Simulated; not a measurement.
# Run report: CH$_{9}$BOSi, geometry relaxation (part 1 of 3)

CH$_{9}$BOSi, computed with RKS PBE0-D4/def2-TZVP.

The geometry is a transition state displaced along its imaginary mode. The reaction was set up to form B1–Si7 and O2–H6 and to break B1–O2 and H6–Si7 (atoms counted from 1 in the order of the input); sticks are drawn by distance alone. Figures and captions count atoms from 1; the log counts them from 0 in places.

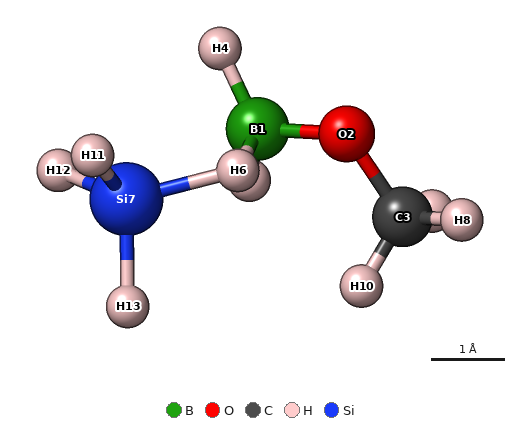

The input geometry (ball-and-stick view, seen at a tilt; atoms are numbered from 1 in the order of the input).

### Input file
```yaml
crystal:
  periodic: [false, false, false]
  atoms:
    - {symbol: B, position_ang: [-0.686365, -0.016193, 0.680487]}
    - {symbol: O, position_ang: [0.476712, 0.737235, 1.113820]}
    - {symbol: C, position_ang: [0.780226, 1.826047, 0.293886]}
    - {symbol: H, position_ang: [-1.221135, -0.728045, 1.521776]}
    - {symbol: H, position_ang: [-1.475420, 0.497799, -0.109514]}
    - {symbol: H, position_ang: [0.411598, -0.582517, 0.163421]}
    - {symbol: Si, position_ang: [-0.184770, -1.736003, -0.749422]}
    - {symbol: H, position_ang: [1.744124, 2.237087, 0.604068]}
    - {symbol: H, position_ang: [-0.005895, 2.576388, 0.415255]}
    - {symbol: H, position_ang: [0.846738, 1.579077, -0.783205]}
    - {symbol: H, position_ang: [0.660500, -2.835416, -0.234219]}
    - {symbol: H, position_ang: [-1.601866, -2.200729, -0.807114]}
    - {symbol: H, position_ang: [0.255554, -1.354730, -2.109240]}
basis:
  gaussian: {orbitals: def2-TZVP}
hamiltonian: {xc: pbe0, dispersion: d4}
relax: {f_tol: 0.005, max_steps: 200}
```

Run on 4 threads of Arm Neoverse V1, 23 GiB of memory available, shared host.

Launched with:
```bash
dft run in.yaml --threads 4 --pin off --events-out ev --progress --plain --max-ram 9574MiB
```

### What the program printed
```
Functional definition: PBE0
  name "PBE0"
  cite "Adamo & Barone, J. Chem. Phys. 110, 6158 (1999) doi:10.1063/1.478522"
  cite "Perdew, Burke & Ernzerhof, Phys. Rev. Lett. 77, 3865 (1996) doi:10.1103/PhysRevLett.77.3865"
  parent pbe
  parameter a = 0.25
  parameter kappa = 0.804
  parameter beta = 0.06672455060314922
  exchange = (1 - a)*pbe_x(kappa = kappa, mu = beta*pi^2/3) + a*exact_x
  correlation = pbe_c(beta = beta)
1164 factors; their error is unknown
mean field evaluation 1: about -11771.7899 eV, gradient 4.9e1 eV
mean field evaluation 2: about -11763.3859 eV, gradient 8.1e1 eV
mean field evaluation 4: about -11777.0036 eV, gradient 3.8e0 eV
mean field evaluation 8: about -11777.0340 eV, gradient 4.3e-2 eV
mean field evaluation 16: about -11777.0647 eV, gradient 1.7e-5 eV
mean field -11777.06468931 eV, -432.7991445510 hartree, gradient 1.7e-5 eV, S^2 0.000000; 0 other end points of the search recorded, 0 dependent functions left out
the calculation of the forces begins
reference -11777.06472613 eV, -432.7991459040 hartree; 21, 21 occupied and 163, 163 virtual orbitals, 1164 factors
relax step   1: F+E_penalty+E_count = -11777.25154396 eV  Δ(F+E_penalty+E_count) = +0.000e0 eV  max|allowed force component| = 1.201e0 eV/Å  Δτ_max = 0.0000 Å  (27 SCF iters, accepted)
these checks for a lower state are left out or cut short: starts, cluster_reference, orbital_swaps, neighbouring_geometries, increment
1164 factors; their error is unknown
mean field -11777.44129872 eV, -432.8129846916 hartree, gradient 2.1e-5 eV, S^2 0.000000; 0 other end points of the search recorded, 0 dependent functions left out
the calculation of the forces begins
reference -11777.44133584 eV, -432.8129860557 hartree; 21, 21 occupied and 163, 163 virtual orbitals, 1164 factors
relax step   2: F+E_penalty+E_count = -11777.62539487 eV  Δ(F+E_penalty+E_count) = -3.739e-1 eV  max|allowed force component| = 1.260e0 eV/Å  Δτ_max = 0.1341 Å  (29 SCF iters, accepted)
[... from here on the SCF iterations and repeated set-up lines of each step are left out, up to the last step ...]
relax step   3: F+E_penalty+E_count = -11777.92781156 eV  Δ(F+E_penalty+E_count) = -3.024e-1 eV  max|allowed force component| = 1.594e0 eV/Å  Δτ_max = 0.1998 Å  (34 SCF iters, accepted)
relax step   4: F+E_penalty+E_count = -11778.15133647 eV  Δ(F+E_penalty+E_count) = -2.235e-1 eV  max|allowed force component| = 1.076e0 eV/Å  Δτ_max = 0.1999 Å  (36 SCF iters, accepted)
relax step   5: F+E_penalty+E_count = -11778.28414565 eV  Δ(F+E_penalty+E_count) = -1.328e-1 eV  max|allowed force component| = 8.459e-1 eV/Å  Δτ_max = 0.1954 Å  (29 SCF iters, accepted)
relax step   6: F+E_penalty+E_count = -11778.37179726 eV  Δ(F+E_penalty+E_count) = -8.765e-2 eV  max|allowed force component| = 3.741e-1 eV/Å  Δτ_max = 0.1977 Å  (29 SCF iters, accepted)
relax step   7: F+E_penalty+E_count = -11778.38284261 eV  Δ(F+E_penalty+E_count) = -1.105e-2 eV  max|allowed force component| = 4.699e-1 eV/Å  Δτ_max = 0.1986 Å  (29 SCF iters, accepted)
relax step   8: F+E_penalty+E_count = -11778.37533730 eV  Δ(F+E_penalty+E_count) = +7.505e-3 eV  max|allowed force component| = 5.890e-1 eV/Å  Δτ_max = 0.1323 Å  (29 SCF iters, rejected (line search))
relax step   9: F+E_penalty+E_count = -11778.40605879 eV  Δ(F+E_penalty+E_count) = -2.322e-2 eV  max|allowed force component| = 1.389e-1 eV/Å  Δτ_max = 0.0653 Å  (29 SCF iters, accepted)
relax step  10: F+E_penalty+E_count = -11778.41236204 eV  Δ(F+E_penalty+E_count) = -6.303e-3 eV  max|allowed force component| = 7.339e-2 eV/Å  Δτ_max = 0.1000 Å  (29 SCF iters, accepted)
relax step  11: F+E_penalty+E_count = -11778.41548498 eV  Δ(F+E_penalty+E_count) = -3.123e-3 eV  max|allowed force component| = 3.836e-2 eV/Å  Δτ_max = 0.0600 Å  (29 SCF iters, accepted)
relax step  12: F+E_penalty+E_count = -11778.41686360 eV  Δ(F+E_penalty+E_count) = -1.379e-3 eV  max|allowed force component| = 1.477e-1 eV/Å  Δτ_max = 0.1082 Å  (29 SCF iters, accepted)
relax step  13: F+E_penalty+E_count = -11778.41924710 eV  Δ(F+E_penalty+E_count) = -2.384e-3 eV  max|allowed force component| = 6.473e-2 eV/Å  Δτ_max = 0.0232 Å  (30 SCF iters, accepted)
relax step  14: F+E_penalty+E_count = -11778.42905720 eV  Δ(F+E_penalty+E_count) = -9.810e-3 eV  max|allowed force component| = 5.072e-2 eV/Å  Δτ_max = 0.2000 Å  (29 SCF iters, accepted)
relax step  15: F+E_penalty+E_count = -11778.41639048 eV  Δ(F+E_penalty+E_count) = +1.267e-2 eV  max|allowed force component| = 5.082e-1 eV/Å  Δτ_max = 0.1951 Å  (29 SCF iters, rejected (line search))
relax step  16: F+E_penalty+E_count = -11778.43235546 eV  Δ(F+E_penalty+E_count) = -3.298e-3 eV  max|allowed force component| = 7.114e-2 eV/Å  Δτ_max = 0.0902 Å  (29 SCF iters, accepted)
relax step  17: F+E_penalty+E_count = -11778.43418405 eV  Δ(F+E_penalty+E_count) = -1.829e-3 eV  max|allowed force component| = 1.580e-1 eV/Å  Δτ_max = 0.0978 Å  (29 SCF iters, accepted)
relax step  18: F+E_penalty+E_count = -11778.44244078 eV  Δ(F+E_penalty+E_count) = -8.257e-3 eV  max|allowed force component| = 6.471e-2 eV/Å  Δτ_max = 0.1500 Å  (29 SCF iters, accepted)
relax step  19: F+E_penalty+E_count = -11778.44244043 eV  Δ(F+E_penalty+E_count) = +3.499e-7 eV  max|allowed force component| = 2.286e-1 eV/Å  Δτ_max = 0.1330 Å  (29 SCF iters, rejected (line search))
relax step  20: F+E_penalty+E_count = -11778.44568410 eV  Δ(F+E_penalty+E_count) = -3.243e-3 eV  max|allowed force component| = 3.472e-2 eV/Å  Δτ_max = 0.0665 Å  (29 SCF iters, accepted)
relax step  21: F+E_penalty+E_count = -11778.44753859 eV  Δ(F+E_penalty+E_count) = -1.854e-3 eV  max|allowed force component| = 1.193e-1 eV/Å  Δτ_max = 0.0975 Å  (29 SCF iters, accepted)
relax step  22: F+E_penalty+E_count = -11778.44885559 eV  Δ(F+E_penalty+E_count) = -1.317e-3 eV  max|allowed force component| = 5.230e-2 eV/Å  Δτ_max = 0.0262 Å  (30 SCF iters, accepted)
relax step  23: F+E_penalty+E_count = -11778.44935745 eV  Δ(F+E_penalty+E_count) = -5.019e-4 eV  max|allowed force component| = 4.285e-2 eV/Å  Δτ_max = 0.0115 Å  (31 SCF iters, accepted)
relax step  24: F+E_penalty+E_count = -11778.45080164 eV  Δ(F+E_penalty+E_count) = -1.444e-3 eV  max|allowed force component| = 7.633e-2 eV/Å  Δτ_max = 0.0970 Å  (29 SCF iters, accepted)
relax step  25: F+E_penalty+E_count = -11778.45191225 eV  Δ(F+E_penalty+E_count) = -1.111e-3 eV  max|allowed force component| = 9.591e-2 eV/Å  Δτ_max = 0.0533 Å  (29 SCF iters, accepted)
relax step  26: F+E_penalty+E_count = -11778.45285582 eV  Δ(F+E_penalty+E_count) = -9.436e-4 eV  max|allowed force component| = 6.043e-2 eV/Å  Δτ_max = 0.0254 Å  (30 SCF iters, accepted)
relax step  27: F+E_penalty+E_count = -11778.45408057 eV  Δ(F+E_penalty+E_count) = -1.225e-3 eV  max|allowed force component| = 3.364e-2 eV/Å  Δτ_max = 0.0533 Å  (29 SCF iters, accepted)
relax step  28: F+E_penalty+E_count = -11778.45389785 eV  Δ(F+E_penalty+E_count) = +1.827e-4 eV  max|allowed force component| = 1.300e-1 eV/Å  Δτ_max = 0.1400 Å  (29 SCF iters, rejected (line search))
relax step  29: F+E_penalty+E_count = -11778.45525141 eV  Δ(F+E_penalty+E_count) = -1.171e-3 eV  max|allowed force component| = 2.892e-2 eV/Å  Δτ_max = 0.0682 Å  (29 SCF iters, accepted)
relax step  30: F+E_penalty+E_count = -11778.45588111 eV  Δ(F+E_penalty+E_count) = -6.297e-4 eV  max|allowed force component| = 6.705e-2 eV/Å  Δτ_max = 0.0975 Å  (29 SCF iters, accepted)
relax step  31: F+E_penalty+E_count = -11778.45648361 eV  Δ(F+E_penalty+E_count) = -6.025e-4 eV  max|allowed force component| = 3.995e-2 eV/Å  Δτ_max = 0.0145 Å  (31 SCF iters, accepted)
relax step  32: F+E_penalty+E_count = -11778.45657577 eV  Δ(F+E_penalty+E_count) = -9.216e-5 eV  max|allowed force component| = 3.792e-2 eV/Å  Δτ_max = 0.0132 Å  (31 SCF iters, accepted)
relax step  33: F+E_penalty+E_count = -11778.45617034 eV  Δ(F+E_penalty+E_count) = +4.054e-4 eV  max|allowed force component| = 1.110e-1 eV/Å  Δτ_max = 0.0624 Å  (29 SCF iters, rejected (line search))
relax step  34: F+E_penalty+E_count = -11778.45702071 eV  Δ(F+E_penalty+E_count) = -4.449e-4 eV  max|allowed force component| = 3.369e-2 eV/Å  Δτ_max = 0.0304 Å  (30 SCF iters, accepted)
relax step  35: F+E_penalty+E_count = -11778.45766711 eV  Δ(F+E_penalty+E_count) = -6.464e-4 eV  max|allowed force component| = 2.914e-2 eV/Å  Δτ_max = 0.0848 Å  (29 SCF iters, accepted)
relax step  36: F+E_penalty+E_count = -11778.45787446 eV  Δ(F+E_penalty+E_count) = -2.074e-4 eV  max|allowed force component| = 5.115e-2 eV/Å  Δτ_max = 0.0655 Å  (30 SCF iters, accepted)
relax step  37: F+E_penalty+E_count = -11778.45814879 eV  Δ(F+E_penalty+E_count) = -2.743e-4 eV  max|allowed force component| = 4.647e-2 eV/Å  Δτ_max = 0.0206 Å  (30 SCF iters, accepted)
relax step  38: F+E_penalty+E_count = -11778.45827493 eV  Δ(F+E_penalty+E_count) = -1.261e-4 eV  max|allowed force component| = 1.432e-1 eV/Å  Δτ_max = 0.1675 Å  (28 SCF iters, accepted)
relax step  39: F+E_penalty+E_count = -11778.45931199 eV  Δ(F+E_penalty+E_count) = -1.037e-3 eV  max|allowed force component| = 7.628e-2 eV/Å  Δτ_max = 0.0300 Å  (30 SCF iters, accepted)
relax step  40: F+E_penalty+E_count = -11778.45852740 eV  Δ(F+E_penalty+E_count) = +7.846e-4 eV  max|allowed force component| = 1.395e-1 eV/Å  Δτ_max = 0.0351 Å  (30 SCF iters, rejected (line search))
relax step  41: F+E_penalty+E_count = -11778.45992346 eV  Δ(F+E_penalty+E_count) = -6.115e-4 eV  max|allowed force component| = 3.321e-2 eV/Å  Δτ_max = 0.0176 Å  (31 SCF iters, accepted)
relax step  42: F+E_penalty+E_count = -11778.46037929 eV  Δ(F+E_penalty+E_count) = -4.558e-4 eV  max|allowed force component| = 2.161e-2 eV/Å  Δτ_max = 0.0464 Å  (29 SCF iters, accepted)
relax step  43: F+E_penalty+E_count = -11778.46074891 eV  Δ(F+E_penalty+E_count) = -3.696e-4 eV  max|allowed force component| = 5.652e-2 eV/Å  Δτ_max = 0.0861 Å  (29 SCF iters, accepted)
relax step  44: F+E_penalty+E_count = -11778.46087572 eV  Δ(F+E_penalty+E_count) = -1.268e-4 eV  max|allowed force component| = 4.207e-2 eV/Å  Δτ_max = 0.0052 Å  (22 SCF iters, accepted)
relax step  45: F+E_penalty+E_count = -11778.46089140 eV  Δ(F+E_penalty+E_count) = -1.568e-5 eV  max|allowed force component| = 2.454e-2 eV/Å  Δτ_max = 0.0047 Å  (31 SCF iters, accepted)
relax step  46: F+E_penalty+E_count = -11778.46112721 eV  Δ(F+E_penalty+E_count) = -2.358e-4 eV  max|allowed force component| = 7.777e-3 eV/Å  Δτ_max = 0.0401 Å  (29 SCF iters, accepted)
relax step  47: F+E_penalty+E_count = -11778.46115468 eV  Δ(F+E_penalty+E_count) = -2.747e-5 eV  max|allowed force component| = 2.155e-2 eV/Å  Δτ_max = 0.0292 Å  (30 SCF iters, accepted)
relax step  48: F+E_penalty+E_count = -11778.46121842 eV  Δ(F+E_penalty+E_count) = -6.374e-5 eV  max|allowed force component| = 5.924e-3 eV/Å  Δτ_max = 0.0159 Å  (31 SCF iters, accepted)
relax step  49: F+E_penalty+E_count = -11778.46124275 eV  Δ(F+E_penalty+E_count) = -2.433e-5 eV  max|allowed force component| = 5.019e-3 eV/Å  Δτ_max = 0.0074 Å  (31 SCF iters, accepted)
relax step  50: F+E_penalty+E_count = -11778.46129118 eV  Δ(F+E_penalty+E_count) = -4.843e-5 eV  max|allowed force component| = 7.827e-3 eV/Å  Δτ_max = 0.0274 Å  (30 SCF iters, accepted)
relax step  51: F+E_penalty+E_count = -11778.46131573 eV  Δ(F+E_penalty+E_count) = -2.456e-5 eV  max|allowed force component| = 6.866e-3 eV/Å  Δτ_max = 0.0212 Å  (30 SCF iters, accepted)
relax step  52: F+E_penalty+E_count = -11778.46134242 eV  Δ(F+E_penalty+E_count) = -2.669e-5 eV  max|allowed force component| = 6.725e-3 eV/Å  Δτ_max = 0.0204 Å  (30 SCF iters, accepted)
relax step  53: F+E_penalty+E_count = -11778.46138124 eV  Δ(F+E_penalty+E_count) = -3.882e-5 eV  max|allowed force component| = 1.404e-2 eV/Å  Δτ_max = 0.0286 Å  (30 SCF iters, accepted)
relax step  54: F+E_penalty+E_count = -11778.46142995 eV  Δ(F+E_penalty+E_count) = -4.871e-5 eV  max|allowed force component| = 2.001e-2 eV/Å  Δτ_max = 0.0206 Å  (31 SCF iters, accepted)
relax step  55: F+E_penalty+E_count = -11778.46139815 eV  Δ(F+E_penalty+E_count) = +3.180e-5 eV  max|allowed force component| = 3.828e-2 eV/Å  Δτ_max = 0.0296 Å  (30 SCF iters, rejected (line search))
relax step  56: F+E_penalty+E_count = -11778.46147553 eV  Δ(F+E_penalty+E_count) = -4.558e-5 eV  max|allowed force component| = 1.957e-2 eV/Å  Δτ_max = 0.0145 Å  (30 SCF iters, accepted)
relax step  57: F+E_penalty+E_count = -11778.46154810 eV  Δ(F+E_penalty+E_count) = -7.257e-5 eV  max|allowed force component| = 1.262e-2 eV/Å  Δτ_max = 0.0245 Å  (30 SCF iters, accepted)
relax step  58: F+E_penalty+E_count = -11778.46159519 eV  Δ(F+E_penalty+E_count) = -4.708e-5 eV  max|allowed force component| = 1.079e-2 eV/Å  Δτ_max = 0.0198 Å  (30 SCF iters, accepted)
relax step  59: F+E_penalty+E_count = -11778.46165869 eV  Δ(F+E_penalty+E_count) = -6.350e-5 eV  max|allowed force component| = 1.626e-2 eV/Å  Δτ_max = 0.0396 Å  (29 SCF iters, accepted)
relax step  60: F+E_penalty+E_count = -11778.46169531 eV  Δ(F+E_penalty+E_count) = -3.662e-5 eV  max|allowed force component| = 2.455e-2 eV/Å  Δτ_max = 0.0253 Å  (30 SCF iters, accepted)
relax step  61: F+E_penalty+E_count = -11778.46174612 eV  Δ(F+E_penalty+E_count) = -5.081e-5 eV  max|allowed force component| = 2.807e-2 eV/Å  Δτ_max = 0.0220 Å  (30 SCF iters, accepted)
relax step  62: F+E_penalty+E_count = -11778.46171557 eV  Δ(F+E_penalty+E_count) = +3.055e-5 eV  max|allowed force component| = 4.853e-2 eV/Å  Δτ_max = 0.0638 Å  (29 SCF iters, rejected (line search))
relax step  63: F+E_penalty+E_count = -11778.46181580 eV  Δ(F+E_penalty+E_count) = -6.968e-5 eV  max|allowed force component| = 2.786e-2 eV/Å  Δτ_max = 0.0312 Å  (30 SCF iters, accepted)
relax step  64: F+E_penalty+E_count = -11778.46196322 eV  Δ(F+E_penalty+E_count) = -1.474e-4 eV  max|allowed force component| = 2.177e-2 eV/Å  Δτ_max = 0.0499 Å  (29 SCF iters, accepted)
relax step  65: F+E_penalty+E_count = -11778.46203509 eV  Δ(F+E_penalty+E_count) = -7.187e-5 eV  max|allowed force component| = 3.427e-2 eV/Å  Δτ_max = 0.0476 Å  (29 SCF iters, accepted)
relax step  66: F+E_penalty+E_count = -11778.46208956 eV  Δ(F+E_penalty+E_count) = -5.447e-5 eV  max|allowed force component| = 2.924e-2 eV/Å  Δτ_max = 0.0095 Å  (31 SCF iters, accepted)
relax step  67: F+E_penalty+E_count = -11778.46230262 eV  Δ(F+E_penalty+E_count) = -2.131e-4 eV  max|allowed force component| = 1.765e-2 eV/Å  Δτ_max = 0.0558 Å  (29 SCF iters, accepted)
relax step  68: F+E_penalty+E_count = -11778.46229940 eV  Δ(F+E_penalty+E_count) = +3.225e-6 eV  max|allowed force component| = 6.106e-2 eV/Å  Δτ_max = 0.0912 Å  (30 SCF iters, rejected (line search))
relax step  69: F+E_penalty+E_count = -11778.46241134 eV  Δ(F+E_penalty+E_count) = -1.087e-4 eV  max|allowed force component| = 1.927e-2 eV/Å  Δτ_max = 0.0453 Å  (29 SCF iters, accepted)
relax step  70: F+E_penalty+E_count = -11778.46163220 eV  Δ(F+E_penalty+E_count) = +7.791e-4 eV  max|allowed force component| = 9.125e-2 eV/Å  Δτ_max = 0.0980 Å  (29 SCF iters, rejected (line search))
relax step  71: F+E_penalty+E_count = -11778.46253190 eV  Δ(F+E_penalty+E_count) = -1.206e-4 eV  max|allowed force component| = 1.716e-2 eV/Å  Δτ_max = 0.0330 Å  (30 SCF iters, accepted)
relax step  72: F+E_penalty+E_count = -11778.46258021 eV  Δ(F+E_penalty+E_count) = -4.830e-5 eV  max|allowed force component| = 3.272e-2 eV/Å  Δτ_max = 0.0456 Å  (29 SCF iters, accepted)
relax step  73: F+E_penalty+E_count = -11778.46262652 eV  Δ(F+E_penalty+E_count) = -4.631e-5 eV  max|allowed force component| = 2.331e-2 eV/Å  Δτ_max = 0.0016 Å  (21 SCF iters, accepted)
relax step  74: F+E_penalty+E_count = -11778.46270675 eV  Δ(F+E_penalty+E_count) = -8.023e-5 eV  max|allowed force component| = 8.885e-3 eV/Å  Δτ_max = 0.0186 Å  (30 SCF iters, accepted)
relax step  75: F+E_penalty+E_count = -11778.46277674 eV  Δ(F+E_penalty+E_count) = -6.999e-5 eV  max|allowed force component| = 1.302e-2 eV/Å  Δτ_max = 0.0420 Å  (29 SCF iters, accepted)
relax step  76: F+E_penalty+E_count = -11778.46270858 eV  Δ(F+E_penalty+E_count) = +6.816e-5 eV  max|allowed force component| = 4.182e-2 eV/Å  Δτ_max = 0.0735 Å  (29 SCF iters, rejected (line search))
relax step  77: F+E_penalty+E_count = -11778.46282769 eV  Δ(F+E_penalty+E_count) = -5.095e-5 eV  max|allowed force component| = 1.212e-2 eV/Å  Δτ_max = 0.0360 Å  (30 SCF iters, accepted)
relax step  78: F+E_penalty+E_count = -11778.46284504 eV  Δ(F+E_penalty+E_count) = -1.735e-5 eV  max|allowed force component| = 1.601e-2 eV/Å  Δτ_max = 0.0297 Å  (30 SCF iters, accepted)
relax step  79: F+E_penalty+E_count = -11778.46286435 eV  Δ(F+E_penalty+E_count) = -1.931e-5 eV  max|allowed force component| = 9.727e-3 eV/Å  Δτ_max = 0.0069 Å  (31 SCF iters, accepted)
relax step  80: F+E_penalty+E_count = -11778.46285962 eV  Δ(F+E_penalty+E_count) = +4.729e-6 eV  max|allowed force component| = 1.906e-2 eV/Å  Δτ_max = 0.0214 Å  (30 SCF iters, rejected (line search))
relax step  81: F+E_penalty+E_count = -11778.46287900 eV  Δ(F+E_penalty+E_count) = -1.465e-5 eV  max|allowed force component| = 4.764e-3 eV/Å  Δτ_max = 0.0103 Å  (31 SCF iters, accepted)
relax step  82: F+E_penalty+E_count = -11778.46288823 eV  Δ(F+E_penalty+E_count) = -9.229e-6 eV  max|allowed force component| = 2.342e-3 eV/Å  Δτ_max = 0.0176 Å  (30 SCF iters, accepted)
these checks for a lower state are left out or cut short: starts, cluster_reference, orbital_swaps, neighbouring_geometries, increment
1164 factors; their error is unknown
mean field -11778.29817200 eV, -432.8444742036 hartree, gradient 2.0e-5 eV, S^2 0.000000; 0 other end points of the search recorded, 0 dependent functions left out
the calculation of the forces begins
reference -11778.29821037 eV, -432.8444756138 hartree; 21, 21 occupied and 163, 163 virtual orbitals, 1164 factors
relax step  83: F+E_penalty+E_count = -11778.46289035 eV  Δ(F+E_penalty+E_count) = -2.123e-6 eV  max|allowed force component| = 2.785e-3 eV/Å  Δτ_max = 0.0119 Å  (31 SCF iters, accepted)
1164 factors; their error is unknown
mean field evaluation 608: about -11778.2982 eV, gradient 6.8e-5 eV
```

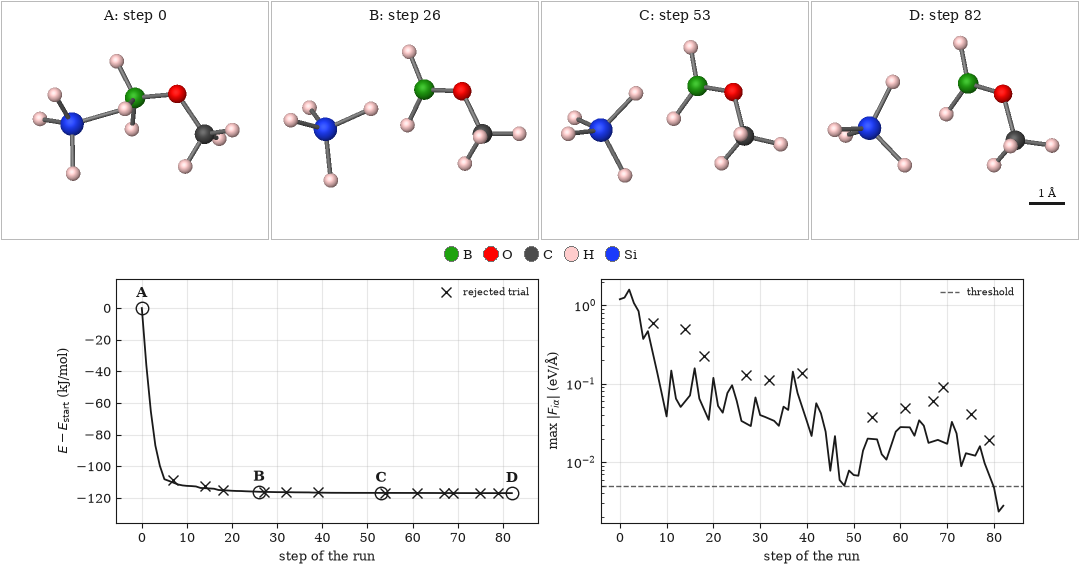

Frames of the relaxation (ball-and-stick view, seen at a tilt) above the curves, on which the letters mark them (the first geometry is step 0 here and step 1 in the log).
